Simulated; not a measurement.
# CaS (Fm-3m): H_S, q = +1, part 2 of 2

Aim: the structure, spin and electronic states of H_S in CaS (Fm-3m) with charge +1. The model is a cell of 32 host atoms with 1 S taken out and 1 H put in.

Plane-wave PAW DFT, LDA; relaxation and single points of a defect supercell at fixed charge in a uniform background.

So far: Set-up; Geometry, LDA.

### 3. Single point

Level of this step: plane-wave PAW DFT, LDA; single point of a charged defect supercell on the structure relaxed with LDA.

This run also reports how far each state near the gap is spread.

Contents of qp1.point/input.yaml:

```yaml
crystal:
  checkpoint: "../qp1.relax_smeared.run"
  host: checkpoint
total_charge: 1
basis:
  ecutwfc: 420
  xc_grid: 2
hamiltonian:
  xc: lda
kpoints:
  mp_grid: { grid: [1, 1, 1] }
scf:
  occupations: { method: fermi_dirac, width: 0.01 }
  max_iter: 100
output:
  forces: true
  eigenvalues: true
  charged_corrections:
    epsilon: 5.32
    static_epsilon: 11.01
    defect_position: [0.5, 0.5, 0.5]
  eigenstates: { localisation: true }
  populations: true
  band_densities: [{ bands: [v1, v1] }, { bands: [c1, c1] }]
  write_density: true
  write_potential: true
  volumetric_format: npy
  elf: true
checkpoint:
  write: "../qp1.point.run"
  compress: false
  write_wavefunctions: false
  write_every: 100000
```

Launch:

```
> dft run input.yaml --threads 4 --pin off --max-ram 7536MiB --backend cpu --events-out ev --progress --plain --runs-dir out
```

Numbers of over 12 decimals in the logs are rounded to 6 here.

Log:

```text
[...]
crystal.checkpoint: the structure is that of <dir>, a `relax` run, at its step 6: its result, under lda at a charge of 1 e; 32 atoms read, 0 with a starting moment; no density is read with it (checkpoint.read); crystal.structure_sha256 for this input is
[...]
Crystal: 32 atoms, lattice volume = 689.050 Å³
Basis set: ecut = 420 eV, 13451 PW (Γ), exchange–correlation on 144×144×144 points (8 copies of the dense FFT grid, shifted against one another)
Bands: 157, of which v1, the nominal top of the filled ones, is band 125 counted from 1 (124 counted from 0)
Symmetry: 1 space group operations
[...]
k-points: 1
[...]
SCF iter   1: F=—  HF=-41496.890787 eV  |F-HF|=—  |Δ(HF+E_count)|=         —  Δρ=6.43e-3  dr2=2.96e-1  ethr=1.77e-3  ⟨swp⟩=12.0  Hψ=908  notcnv=0  defer=16
[...]
SCF iter   7: F=-41496.789389 eV  HF=-41496.789389 eV  |F-HF|=1.33e-8  |Δ(HF+E_count)|=   6.24e-8  Δρ=1.85e-6  dr2=3.86e-8  ethr=4.00e-11  ⟨swp⟩=27.0  Hψ=1399  notcnv=0
SCF 1 converged in 7 iterations: F = -41496.789389 eV  dr2 = 3.86e-8
[...]
SCF converged after 7 iterations
Free energy (F): -41496.789389 eV
[...]
Internal energy: -41496.789389 eV  (E = F + TS)
E sigma→0 (E₀):  -41496.789389 eV
Fermi energy:    7.228868 eV
[...]
--- Forces (eV/Å), atoms counted from 1 ---
  atom   1  Ca     0.00028995     0.00088790     0.00094721
  atom   2  Ca    -0.00026984    -0.00001218     0.00058710
  [... 3 atoms left out ...]
  atom   6  Ca    -0.00126745     0.00007759     0.00261511
  atom   7  Ca    -0.00203261     0.00109829    -0.00042081
  [... 2 atoms left out ...]
  atom  10  Ca     0.00294702    -0.00010796    -0.00120573
  [... 1 atom left out ...]
  atom  12  Ca     0.00354208     0.00012091    -0.00070357
  [... 2 atoms left out ...]
  atom  15  Ca    -0.00133370     0.00013236    -0.00081444
  atom  16  Ca    -0.00161363     0.00010936     0.00248384
  [... 3 atoms left out ...]
  atom  20  S      0.00006277    -0.00057057    -0.00037577
  [... 6 atoms left out ...]
  atom  27  H      0.00189280     0.00078758     0.00218148
  [... 2 atoms left out ...]
  atom  30  S     -0.00083331     0.00150059     0.00042384
  atom  31  S     -0.00060737     0.00016555     0.00082893
  [... 1 atom left out ...]
  max |Σ_I F_I| component: 4.42e-6 eV/Å
--- Charged-cell corrections in eV (Makov–Payne, q = +1.000 e, ε = 5.320 of the electrons, 11.010 with the ions) ---
[...]
E_corr1          = +0.442581  (monopole, q²α_M/2εL)
  F Makov-Payne    = n/a  (the rows are of the electrons' constant alone; dft place-levels tells what screens the charge)
[...]
--- Band table (eV) ---
[...]
--- Löwdin populations: 32 sites ---
  site symbol       q [e]
     0     Ca      8.4381
     1     Ca      8.4360
  [... 3 atoms left out ...]
     5     Ca      8.4574
     6     Ca      8.4575
  [... 2 atoms left out ...]
     9     Ca      8.4574
  [... 1 atom left out ...]
    11     Ca      8.4575
  [... 2 atoms left out ...]
    14     Ca      8.4574
    15     Ca      8.4575
  [... 3 atoms left out ...]
    19      S      7.2578
  [... 6 atoms left out ...]
    26      H      1.5335
  [... 2 atoms left out ...]
    29      S      7.2578
    30      S      7.2578
  [... 1 atom left out ...]
  spilling = 0.018272 (of n_electrons = 250.000000)
--- Band densities, each state counted as filled ---
  window                                       electrons  max residual (eV)  cut levels
  bands: [v1, v1]                               2.000000             1.4e-9           1
  bands: [c1, c1]                               2.000000             3.0e-4           1
```

Elapsed: 2.6 s, on 4 threads of Intel Xeon 6975P-C (Granite Rapids), shared host; peak memory 0.74 GiB.

The column dr2 measures how far the density is from self-consistency, as an energy; F and HF (Harris–Foulkes) agree once it is small.

From eigenstates.tsv, first k-point; energies on the run's zero. The participation number counts the atoms that a state is spread over, of 32; bands count from 0.

| spin | band | energy (eV) | occupation | participation | largest share on | share |
| --- | --- | --- | --- | --- | --- | --- |
| both | 119 | 5.452 | 2.00 | 12.5 | S18 | 0.11 |
| both | 120 | 5.452 | 2.00 | 14.9 | S30 | 0.09 |
| both | 121 | 5.452 | 2.00 | 13.4 | S22 | 0.11 |
| both | 122 | 6.162 | 2.00 | 15.7 | S21 | 0.10 |
| both | 123 | 6.162 | 2.00 | 15.7 | S22 | 0.10 |
| both | 124 | 6.162 | 2.00 | 15.7 | S18 | 0.10 |
| both | 125 | 8.296 | 0.00 | 29.3 | Ca5 | 0.04 |
| both | 126 | 8.296 | 0.00 | 29.3 | Ca2 | 0.04 |
| both | 127 | 8.296 | 0.00 | 29.3 | Ca8 | 0.04 |
| both | 128 | 9.922 | 0.00 | 12.4 | H27 | 0.19 |
| both | 129 | 9.922 | 0.00 | 12.4 | H27 | 0.19 |

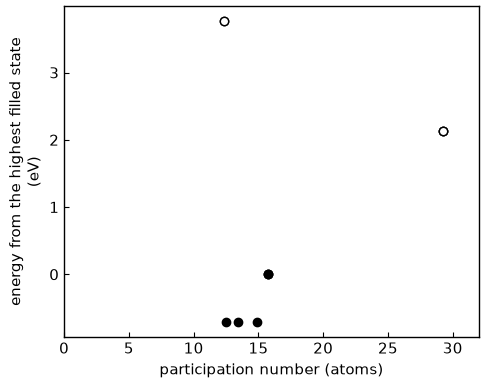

States next to the filling edge at the first k-point: energy against spread. Filled marks are occupied, open marks empty.

Under LDA at the zone centre alone, the highest filled state is spread over 16 of 32 atoms, and the lowest empty one, 2.13 eV above it, is spread over 29 of 32 atoms.

Löwdin populations of the atoms near the centre, and their excess over far atoms of the same element, which can also hold differences between inequivalent host sites (the log counts sites from 0):

```
atom  distance from the centre (Å)  electrons  excess
 H27                          0.02      1.534       -
Ca16                          2.82      8.457   0.021
Ca10                          2.82      8.457   0.021
Ca15                          2.82      8.457   0.021
Ca12                          2.83      8.458   0.021
 Ca7                          2.83      8.457   0.021
 Ca6                          2.84      8.457   0.021
 S31                          3.89      7.258   0.014
```

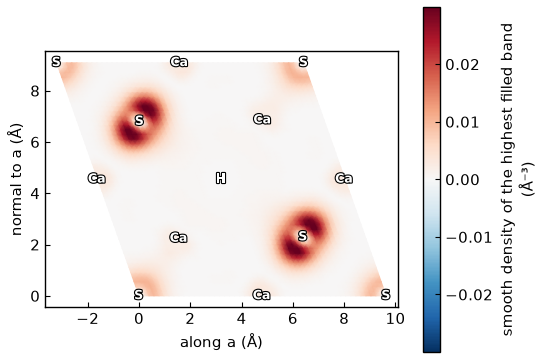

Smooth density of the highest filled band in the ac plane at fractional y = 0.500, through the centre, with atoms of Ca and S and H within 0.45 Å of it.

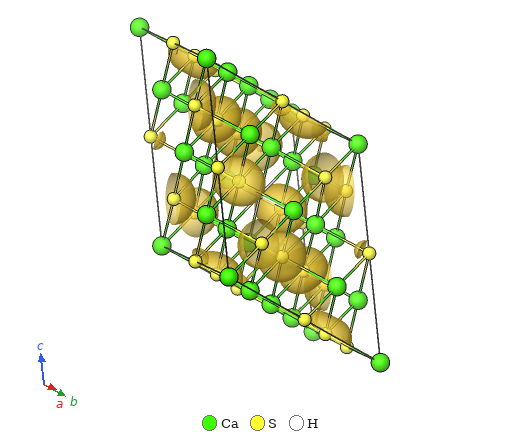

Surface of smooth density of the highest filled band = 0.01 Å⁻³, which holds about 50 % of the integral of its size. Bonds to atoms that aren't drawn are left out.

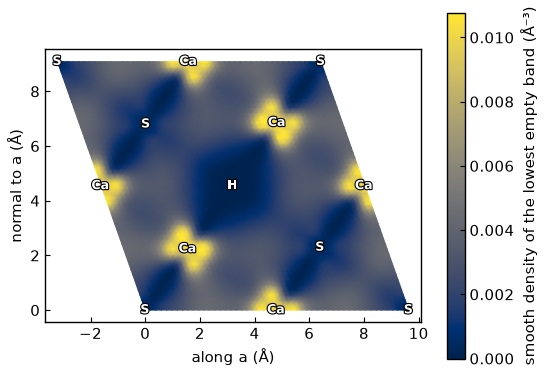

Smooth density of the lowest empty band in the ac plane at fractional y = 0.500, through the centre, with atoms of Ca and S and H within 0.45 Å of it.

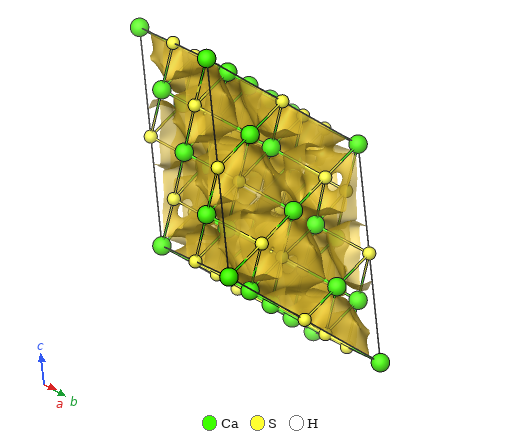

Surface of smooth density of the lowest empty band = 0.0028 Å⁻³, which holds about 70 % of the integral of its size. Bonds to atoms that aren't drawn are left out.

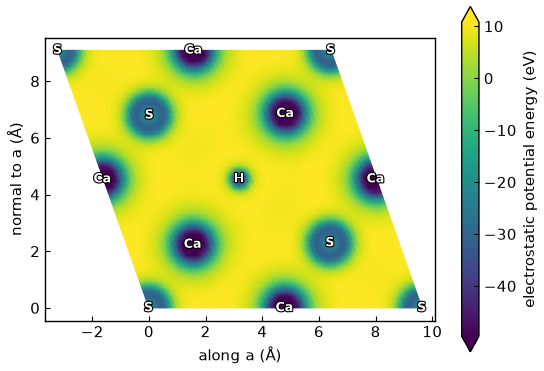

Electrostatic potential energy in the ac plane at fractional y = 0.500, through the centre, with atoms of Ca and S and H within 0.45 Å of it. With pseudopotentials it is smooth inside the atoms' cores, unlike the true potential.

From the caveats of place-levels on the LDA run of this state at the zone centre alone, each cut to its opening words:

- charge +1: it parts from the run at its places by a charge that spreads by about 3.2 Å along one vector (1.4 Å or more is wide), by its potential at epsilon 5.32, taken [...]
- charge +1: its only k-point is the zone centre, where a defect's energies can be off by tenths of an eV or more
- charge +1: its alignment with the host at atomic sites is doubtful: the mean over the far sites moves by +0.2159 eV from their farther parts to their nearer, more than [...]

### 4. What came out

| Quantity | Value |
| --- | --- |
| charge | +1 |
| total moment | none, the run has no spin polarisation |
| energy gained in the first finished relaxation of this state as set up | 0.41 eV, from the randomly displaced start |
| largest displacement from the ideal sites | 0.05 Å |
| neighbours of H27 | Ca 2.82, Ca 2.83, Ca 2.83, Ca 2.83, Ca 2.83, Ca 2.83 Å |
| move of H27 off its site | 0.00 Å |
| highest filled state at the first k-point | spread over 16 of 32 atoms |
| lowest empty state at the first k-point | 2.13 eV above it, spread over 29 of 32 atoms |

In words: At charge +1 the cell relaxes by 0.41 eV from its start (a figure that depends in part on that start) in its first finished relaxation; after the last one (LDA) atoms stand up to 0.05 Å from the ideal sites; at the first k-point the highest filled state is spread over 16 of 32 atoms and the lowest empty one lies 2.13 eV above it. place-levels (LDA) holds charge +1 at 0 μB. The energy fell by 0.414 eV from the randomly displaced start; against the sites as typed, Ca10 ends farthest off, by 0.05 Å, once the mean shift is taken out. Against a neutral run at the same places, place-levels reads the difference in charge as wide (3.16 Å where it is widest against the cell, wide from 1.36 Å); the carrier so read can be that of either run. What this leaves open: sampling at the zone centre alone can move energies of charged and open-shell states by tenths of an eV or more in cells of this size; LDA makes the gap too small and tends to spread out bound carriers.

[Logs are printed without paths, hosts, clocks, repeated set-up lines and the standing remarks that a program may print on its own settings, such as how far it seeks lower states.]

[Hosts, paths, dates, database ids (printed as entryN), source tags and the programs' standing remarks are cut or masked in the printed files.]

[A defect's name tells the site on which it was built; relaxed atoms can leave that site.]

[For some hosts the program warned that the k-mesh of the response run may be too coarse for force constants and the static dielectric constant; such warnings are not shown here.]
